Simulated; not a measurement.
# FeS2 (Marcasite): what the settings do to the optical spectrum

Settings are changed, step by step, from a base run on FeS2 (Marcasite). The cell comes from an older database entry, whose edges can differ from later determinations, mostly by under a per cent.

Program: an electronic-structure code. Level of theory: DFT, PBE, plane-wave PAW, default files, scalar-relativistic, independent-particle optical response without local fields. Results are calculated unless marked as measured.

The database entry behind the starting cell differs from later determinations by our own check (an axis about 0.6 % short against later determinations), so it need not match the best structure at ambient conditions.

### 1. Set-up

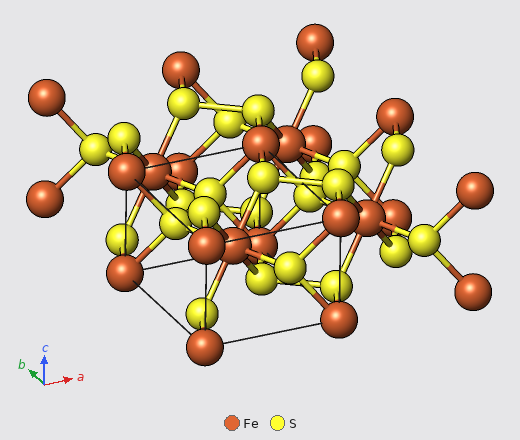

The starting structure, seen from a free direction (iron orange, sulfur yellow). 2×2×1 cells are drawn. Some periodic images of atoms are drawn too.

As a file:

```cif
data_structure
_symmetry_space_group_name_H-M 'Pnnm'
_symmetry_Int_Tables_number 58
_cell_length_a 4.4400
_cell_length_b 5.3900
_cell_length_c 3.3700
_cell_angle_alpha 90.000
_cell_angle_beta 90.000
_cell_angle_gamma 90.000
_cell_volume 80.65
loop_
_atom_site_label
_atom_site_type_symbol
_atom_site_symmetry_multiplicity
_atom_site_Wyckoff_symbol
_atom_site_fract_x
_atom_site_fract_y
_atom_site_fract_z
_atom_site_occupancy
Fe1 Fe 2 a 0.50000 0.50000 0.50000 1
S1 S 4 g 0.70300 0.12500 0.50000 1
```

### 2. Spectrum

The spectrum is a sum over vertical transitions between filled and empty bands at the fixed density, so many empty bands are needed.

input.yaml

```yaml
crystal:
  lattice:
    - [4.44, 0.0, 0.0]
    - [0.0, 5.39, 0.0]
    - [0.0, 0.0, 3.37]
  atoms:
    - { symbol: Fe, position: [0.5, 0.5, 0.5] }
    - { symbol: Fe, position: [0.0, 0.0, 0.0] }
    - { symbol: S, position: [0.703, 0.125, 0.5] }
    - { symbol: S, position: [0.797, 0.625, 0.0] }
    - { symbol: S, position: [0.297, 0.875, 0.5] }
    - { symbol: S, position: [0.203, 0.375, 0.0] }
kpoints:
  mp_grid: { grid: [6, 5, 7] }
scf:
  occupations: { method: fixed }
hamiltonian:
  xc: pbe
  pseudopotentials: { kind: paw }
output:
  optics:
    e_range: [0, 14]
    de: 0.05
    sigma: 0.1
    nscf_kmesh: { grid: [8, 6, 10] }
    bands: { spectra_wanted_up_to: 14 }
```

On the command line:

```sh
$ dft run input.yaml --threads 4 --pin off --max-ram 8192MiB --backend cpu --events-out ev --progress --plain --runs-dir out
```

Numbers of over 12 decimals in the logs are rounded to 6 here.

The log of the run:

```text
[...]
Crystal: 6 atoms, lattice volume = 80.649 Å³
Basis set: ecut = 420 eV, 1587 PW (Γ)
Bands: 34, of which v1, the nominal top of the filled ones, is band 28 counted from 1 (27 counted from 0)
[...]
Space group: Pnnm (ITA 58), of the structure as read, at distance tolerance 4.3e-5 Å
k-points: 48 of 210
[...]
preconditioner: auto → Resta (q_TF=auto, 2.567 Å⁻¹)  ε∞=13.2  [insulator: Δε(μ)=0.954 eV  Ē_g=7.497 eV  n_scr=20 (ndim 8)  ℏωp=26.2 eV  f_vac=0.000  ε∞_Penn≈13.2]
[...]
SCF 1 converged in 12 iterations: F = -12572.405755 eV  dr2 = 4.65e-12
[...]
SCF converged after 12 iterations
Free energy (F): -12572.405755 eV
[...]
Fermi energy:    12.674831 eV
[...]
(head of the table of spectra)
# eps_inf(xx yy zz) = 22.284359 20.703570 18.694609
# eps_inf_bands = all
# eps_inf_summed_bands(xx yy zz) = 22.188564 20.610983 18.600491
# eps_inf_completed(xx yy zz) = 22.284359 20.703570 18.694609
# k_sum = mesh_cells
# eps2_relative_error = 0.0010
# eps_inf_relative_error = 0.0038
# f_sum_n_eff(xx yy zz) = 30.851566 31.011304 30.801165 of n_electrons = 56.000000
# f_sum_n_eff_momentum_only(xx yy zz) = 32.566717 32.679240 32.436787
# n_bands = 60
# n_bands_set_by = photon_energy
# valid_up_to_ev = 19.551221
# evaluated_top_ev = 109.650000
# all_electron_strengths = true
# band_completion = completed
# lanczos_steps = 8
# wanted_up_to_ev = 14.000000
# change_inside_cells = 0.0002 (estimated)
```

Wall time 2.7 min (4 threads of AMD EPYC (Zen 3), shared host); peak memory 2.5 GiB; 8.9 min of CPU time.

This run has no spin polarisation, although Fe can carry a moment.

Numbers from this step:

| Quantity | Value |
| --- | --- |
| electronic dielectric constant ε∞, mean over x, y and z (by symmetry where fewer were run) | 20.56 |
| absorption onset, first axis (α over 10⁴ cm⁻¹, or the direct gap if that lies higher) | 1.173 eV |
| main peak of Im epsilon, first axis | 2.671 eV |
| photocurrent from vertical transitions in a film 500 nm thick on a perfect mirror (two passes), AM1.5G, no front reflection, all carriers collected | 41.33 mA/cm² |
| least direct gap on the mesh | 1.173 eV |
| bands summed | 60 |
| spectra valid up to | 19.55 eV |
| program's estimate of the k-sum error in Im epsilon | 0.1 % |
| electrons in the f-sum | 30.85 |

The Im ε has structure finer than the step of the table below, so its rows give means over 1 eV, whole bins alone (the curve runs from 0 to 14 eV). Peaks (eV: height): E ∥ x 1.4: 17.0, 2.6: 29.1; E ∥ y 2.6: 34.6, 9.2: 8.44; E ∥ z 2.4: 25.1, 3.0: 21.4, 4.0: 19.3, 9.8: 7.87.

Im ε against photon energy; means over each step:

```csv
photon energy (eV),E ∥ x,E ∥ y,E ∥ z
1,5.80,2.18,3.40
2,17.9,19.0,16.4
3,23.7,25.7,19.2
4,15.1,14.1,14.9
5,11.5,10.9,7.14
6,9.06,7.55,6.58
7,6.98,5.00,4.85
8,5.90,4.38,5.24
9,5.67,6.65,4.16
10,5.27,7.19,7.33
11,4.60,5.18,5.60
12,3.18,2.93,4.68
13,2.45,2.72,3.72
```

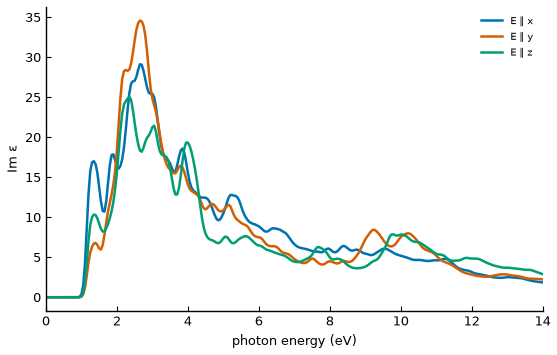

Im ε, plotted against photon energy.

### 3. Scissors of 0.4 eV

A scissors shift moves all empty bands up rigidly, as a cheap stand-in for the quasiparticle correction.

Changes to input.yaml since step 2:

```diff
@@ -24,2 +24,3 @@
     sigma: 0.1
+    scissors: 0.4
     nscf_kmesh: { grid: [8, 6, 10] }
```

The log of the run:

```text
[...]
Crystal: 6 atoms, lattice volume = 80.649 Å³
Basis set: ecut = 420 eV, 1587 PW (Γ)
Bands: 34, of which v1, the nominal top of the filled ones, is band 28 counted from 1 (27 counted from 0)
[...]
k-points: 48 of 210
[...]
SCF 1 converged in 12 iterations: F = -12572.405755 eV  dr2 = 4.65e-12
[...]
SCF converged after 12 iterations
Free energy (F): -12572.405755 eV
[...]
Fermi energy:    12.674831 eV
[...]
(head of the table of spectra)
# eps_inf(xx yy zz) = 19.547617 18.364213 16.547750
# eps_inf_bands = all
# eps_inf_summed_bands(xx yy zz) = 19.448796 18.269778 16.451534
# eps_inf_completed(xx yy zz) = 19.547617 18.364213 16.547750
# k_sum = mesh_cells
# eps2_relative_error = 0.0010
# eps_inf_relative_error = 0.0038
# f_sum_n_eff(xx yy zz) = 30.692875 30.888450 30.679473 of n_electrons = 56.000000
# f_sum_n_eff_momentum_only(xx yy zz) = 32.424182 32.530601 32.309751
# n_bands = 59
# n_bands_set_by = photon_energy
# valid_up_to_ev = 19.596490
# evaluated_top_ev = 109.850000
# all_electron_strengths = true
# band_completion = completed
# lanczos_steps = 8
# wanted_up_to_ev = 14.000000
# change_inside_cells = 0.0002 (estimated)
```

Run time: 2.6 min. Hardware: 4 threads; peak memory 2.5 GiB.

Read-outs, printed or worked out from the files:

```
electronic dielectric constant ε∞, mean over x, y and z (by symmetry where fewer were run)                                                          : 18.15
absorption onset, first axis (α over 10⁴ cm⁻¹, or the direct gap if that lies higher)                                                               : 1.573 eV
main peak of Im epsilon, first axis                                                                                                                 : 3.071 eV
photocurrent from vertical transitions in a film 500 nm thick on a perfect mirror (two passes), AM1.5G, no front reflection, all carriers collected : 26.45 mA/cm²
least direct gap on the mesh                                                                                                                        : 1.573 eV
bands summed                                                                                                                                        : 59
spectra valid up to                                                                                                                                 : 19.60 eV
electrons in the f-sum                                                                                                                              : 30.69
```

The Im ε, E ∥ x has structure finer than the step of the table below, so its rows give means over 1 eV, whole bins alone (the curve runs from 0 to 14 eV). Peaks (eV: height): base run 1.4: 17.0, 2.6: 29.1; scissors of 0.4 eV 1.8: 17.0, 3.0: 29.1.

The runs together, line E ∥ x. Table of Im ε, E ∥ x by photon energy; means over each step:

```csv
photon energy (eV),base run,scissors of 0.4 eV
1,5.80,0.195
2,17.9,14.4
3,23.7,25.2
4,15.1,17.5
5,11.5,11.6
6,9.06,10.7
7,6.98,7.93
8,5.90,5.89
9,5.67,5.86
10,5.27,5.57
11,4.60,4.68
12,3.18,3.90
13,2.45,2.61
```

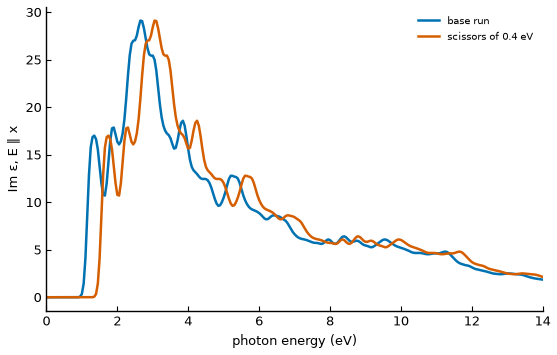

Im ε, E ∥ x against photon energy.

ε∞ goes from 20.6 to 18.2, the least direct gap goes from 1.17 to 1.57 eV, the onset goes from 1.17 to 1.57 eV and the main peak goes from 2.67 to 3.07 eV, at about the same cost.

### 4. Scissors of 0.8 eV

The gap is opened by hand; the transitions move up and the static response falls.

Changes to input.yaml since step 3:

```diff
@@ -24,3 +24,3 @@
     sigma: 0.1
-    scissors: 0.4
+    scissors: 0.8
     nscf_kmesh: { grid: [8, 6, 10] }
```

The log of the run:

```text
[...]
Crystal: 6 atoms, lattice volume = 80.649 Å³
Basis set: ecut = 420 eV, 1587 PW (Γ)
Bands: 34, of which v1, the nominal top of the filled ones, is band 28 counted from 1 (27 counted from 0)
[...]
k-points: 48 of 210
[...]
SCF 1 converged in 12 iterations: F = -12572.405755 eV  dr2 = 4.65e-12
[...]
SCF converged after 12 iterations
Free energy (F): -12572.405755 eV
[...]
Fermi energy:    12.674831 eV
[...]
(head of the table of spectra)
# eps_inf(xx yy zz) = 17.543147 16.596145 14.949249
# eps_inf_bands = all
# eps_inf_summed_bands(xx yy zz) = 17.441362 16.499066 14.850531
# eps_inf_completed(xx yy zz) = 17.543147 16.596145 14.949249
# k_sum = mesh_cells
# eps2_relative_error = 0.0010
# eps_inf_relative_error = 0.0038
# f_sum_n_eff(xx yy zz) = 30.546436 30.755686 30.550580 of n_electrons = 56.000000
# f_sum_n_eff_momentum_only(xx yy zz) = 32.281959 32.362635 32.152827
# n_bands = 58
# n_bands_set_by = photon_energy
# valid_up_to_ev = 18.978729
# evaluated_top_ev = 109.650000
# all_electron_strengths = true
# band_completion = completed
# lanczos_steps = 8
# wanted_up_to_ev = 14.000000
# change_inside_cells = 0.0002 (estimated)
```

Wall time 2.5 min (4 threads); peak memory 2.5 GiB; 8.6 min of CPU time.

This step gave:

- electronic dielectric constant ε∞, mean over x, y and z (by symmetry where fewer were run): 16.36
- absorption onset, first axis (α over 10⁴ cm⁻¹, or the direct gap if that lies higher): 1.973 eV
- main peak of Im epsilon, first axis: 3.471 eV
- photocurrent from vertical transitions in a film 500 nm thick on a perfect mirror (two passes), AM1.5G, no front reflection, all carriers collected: 15.20 mA/cm²
- least direct gap on the mesh: 1.973 eV
- bands summed: 58
- spectra valid up to: 18.98 eV
- electrons in the f-sum: 30.55

The Im ε, E ∥ x has structure finer than the step of the table below, so its rows give means over 1 eV, whole bins alone (the curve runs from 0 to 14 eV). Peaks (eV: height): base run 1.4: 17.0, 2.6: 29.1; scissors of 0.8 eV 2.1: 17.0, 3.5: 29.1.

The runs together, line E ∥ x. Table of Im ε, E ∥ x by photon energy; means over each step:

```csv
photon energy (eV),base run,scissors of 0.8 eV
1,5.80,0
2,17.9,8.12
3,23.7,21.2
4,15.1,21.3
5,11.5,14.2
6,9.06,11.2
7,6.98,8.67
8,5.90,6.45
9,5.67,5.93
10,5.27,5.69
11,4.60,4.99
12,3.18,4.42
13,2.45,2.93
```

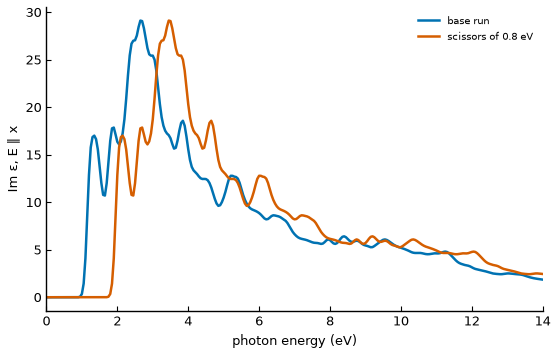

Im ε, E ∥ x, plotted against photon energy.

ε∞ goes from 20.6 to 16.4, the least direct gap goes from 1.17 to 1.97 eV, the onset goes from 1.17 to 1.97 eV and the main peak goes from 2.67 to 3.47 eV, at about the same cost.

### 5. Scissors of 1.2 eV

Changes to input.yaml since step 4:

```diff
@@ -24,3 +24,3 @@
     sigma: 0.1
-    scissors: 0.8
+    scissors: 1.2
     nscf_kmesh: { grid: [8, 6, 10] }
```

The log of the run:

```text
[...]
Crystal: 6 atoms, lattice volume = 80.649 Å³
Basis set: ecut = 420 eV, 1587 PW (Γ)
Bands: 34, of which v1, the nominal top of the filled ones, is band 28 counted from 1 (27 counted from 0)
[...]
k-points: 48 of 210
[...]
SCF 1 converged in 12 iterations: F = -12572.405755 eV  dr2 = 4.65e-12
[...]
SCF converged after 12 iterations
Free energy (F): -12572.405755 eV
[...]
Fermi energy:    12.674831 eV
[...]
(head of the table of spectra)
# eps_inf(xx yy zz) = 15.988980 15.198020 13.696503
# eps_inf_bands = all
# eps_inf_summed_bands(xx yy zz) = 15.883727 15.097642 13.595322
# eps_inf_completed(xx yy zz) = 15.988980 15.198020 13.696503
# k_sum = mesh_cells
# eps2_relative_error = 0.0010
# eps_inf_relative_error = 0.0039
# f_sum_n_eff(xx yy zz) = 30.386077 30.599077 30.423134 of n_electrons = 56.000000
# f_sum_n_eff_momentum_only(xx yy zz) = 32.103684 32.176505 32.000419
# n_bands = 57
# n_bands_set_by = photon_energy
# valid_up_to_ev = 18.579415
# evaluated_top_ev = 109.900000
# all_electron_strengths = true
# band_completion = completed
# lanczos_steps = 8
# wanted_up_to_ev = 14.000000
# change_inside_cells = 0.0002 (estimated)
```

Run time: 2.7 min. Hardware: 4 threads; peak memory 2.5 GiB.

This step gave:

```
electronic dielectric constant ε∞, mean over x, y and z (by symmetry where fewer were run)                                                          : 14.96
absorption onset, first axis (α over 10⁴ cm⁻¹, or the direct gap if that lies higher)                                                               : 2.373 eV
main peak of Im epsilon, first axis                                                                                                                 : 3.871 eV
photocurrent from vertical transitions in a film 500 nm thick on a perfect mirror (two passes), AM1.5G, no front reflection, all carriers collected : 7.876 mA/cm²
least direct gap on the mesh                                                                                                                        : 2.373 eV
bands summed                                                                                                                                        : 57
spectra valid up to                                                                                                                                 : 18.58 eV
electrons in the f-sum                                                                                                                              : 30.39
```

The Im ε, E ∥ x has structure finer than the step of the table below, so its rows give means over 1 eV, whole bins alone (the curve runs from 0 to 14 eV). Peaks (eV: height): base run 1.4: 17.0, 2.6: 29.1; scissors of 1.2 eV 2.5: 17.0, 3.9: 29.1.

The runs together, line E ∥ x. Im ε, E ∥ x against photon energy; means over each step:

```csv
photon energy (eV),base run,scissors of 1.2 eV
1,5.80,0
2,17.9,2.57
3,23.7,15.9
4,15.1,25.5
5,11.5,16.0
6,9.06,11.5
7,6.98,9.81
8,5.90,7.51
9,5.67,5.82
10,5.27,5.77
11,4.60,5.49
12,3.18,4.64
13,2.45,3.53
```

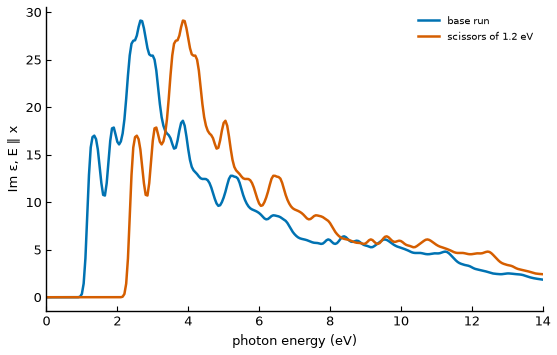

Im ε, E ∥ x, plotted against photon energy.

ε∞ goes from 20.6 to 15.0, the least direct gap goes from 1.17 to 2.37 eV, the onset goes from 1.17 to 2.37 eV and the main peak goes from 2.67 to 3.87 eV, at about the same cost.

### 6. Scissors of 1.6 eV

Changes to input.yaml since step 5:

```diff
@@ -24,3 +24,3 @@
     sigma: 0.1
-    scissors: 1.2
+    scissors: 1.6
     nscf_kmesh: { grid: [8, 6, 10] }
```

The log of the run:

```text
[...]
Crystal: 6 atoms, lattice volume = 80.649 Å³
Basis set: ecut = 420 eV, 1587 PW (Γ)
Bands: 34, of which v1, the nominal top of the filled ones, is band 28 counted from 1 (27 counted from 0)
[...]
k-points: 48 of 210
[...]
SCF 1 converged in 12 iterations: F = -12572.405755 eV  dr2 = 4.65e-12
[...]
SCF converged after 12 iterations
Free energy (F): -12572.405755 eV
[...]
Fermi energy:    12.674831 eV
[...]
(head of the table of spectra)
# eps_inf(xx yy zz) = 14.738276 14.057925 12.680228
# eps_inf_bands = all
# eps_inf_summed_bands(xx yy zz) = 14.628868 13.953396 12.575534
# eps_inf_completed(xx yy zz) = 14.738276 14.057925 12.680228
# k_sum = mesh_cells
# eps2_relative_error = 0.0010
# eps_inf_relative_error = 0.0038
# f_sum_n_eff(xx yy zz) = 30.214612 30.420238 30.270501 of n_electrons = 56.000000
# f_sum_n_eff_momentum_only(xx yy zz) = 31.915884 31.959524 31.822279
# n_bands = 56
# n_bands_set_by = photon_energy
# valid_up_to_ev = 18.299228
# evaluated_top_ev = 108.550000
# all_electron_strengths = true
# band_completion = completed
# lanczos_steps = 9
# wanted_up_to_ev = 14.000000
# change_inside_cells = 0.0002 (estimated)
```

It took 2.8 min on 4 threads; peak memory 2.5 GiB; 8.9 min of CPU time.

Read-outs, printed or worked out from the files:

| Property | Result |
| --- | --- |
| electronic dielectric constant ε∞, mean over x, y and z (by symmetry where fewer were run) | 13.83 |
| absorption onset, first axis (α over 10⁴ cm⁻¹, or the direct gap if that lies higher) | 2.773 eV |
| main peak of Im epsilon, first axis | 4.271 eV |
| photocurrent from vertical transitions in a film 500 nm thick on a perfect mirror (two passes), AM1.5G, no front reflection, all carriers collected | 3.329 mA/cm² |
| least direct gap on the mesh | 2.773 eV |
| bands summed | 56 |
| spectra valid up to | 18.30 eV |
| electrons in the f-sum | 30.21 |

The Im ε, E ∥ x has structure finer than the step of the table below, so its rows give means over 0.5 eV, whole bins alone (the curve runs from 0 to 14 eV). Peaks (eV: height): base run 1.35: 17.0, 2.65: 29.1; scissors of 1.6 eV 2.95: 17.0, 4.25: 29.1.

The runs together, line E ∥ x. Table of Im ε, E ∥ x by photon energy; means over each step:

```csv
photon energy (eV),base run,scissors of 1.6 eV
0.5,0,0
1.0,3.51,0
1.5,14.0,0
2.0,17.2,0
2.5,26.8,1.01
3.0,24.5,14.1
3.5,16.9,15.8
4.0,15.7,24.8
4.5,12.1,26.2
5.0,10.9,17.7
5.5,11.3,16.4
6.0,8.78,12.5
6.5,8.43,10.6
7.0,6.81,11.9
7.5,5.83,9.05
8.0,5.81,8.44
8.5,6.08,7.22
9.0,5.52,5.93
9.5,5.83,5.80
10.0,5.21,6.05
10.5,4.65,5.64
11.0,4.63,5.73
11.5,4.10,5.39
12.0,3.15,4.73
12.5,2.62,4.59
13.0,2.46,4.35
13.5,2.25,3.28
```

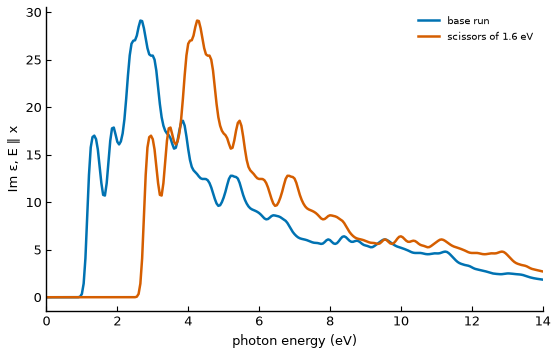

Im ε, E ∥ x, plotted against photon energy.

ε∞ goes from 20.6 to 13.8, the least direct gap goes from 1.17 to 2.77 eV, the onset goes from 1.17 to 2.77 eV and the main peak goes from 2.67 to 4.27 eV, at about the same cost.

(Part 1 of 2 ends here.)

[Logs are printed without paths, hosts, clocks, repeated set-up lines and the standing remarks that a program may print on its own settings, such as how far it seeks lower states.]

[Hosts, paths, dates, database ids (printed as entryN), source tags and the programs' standing remarks are cut or masked in the printed files.]
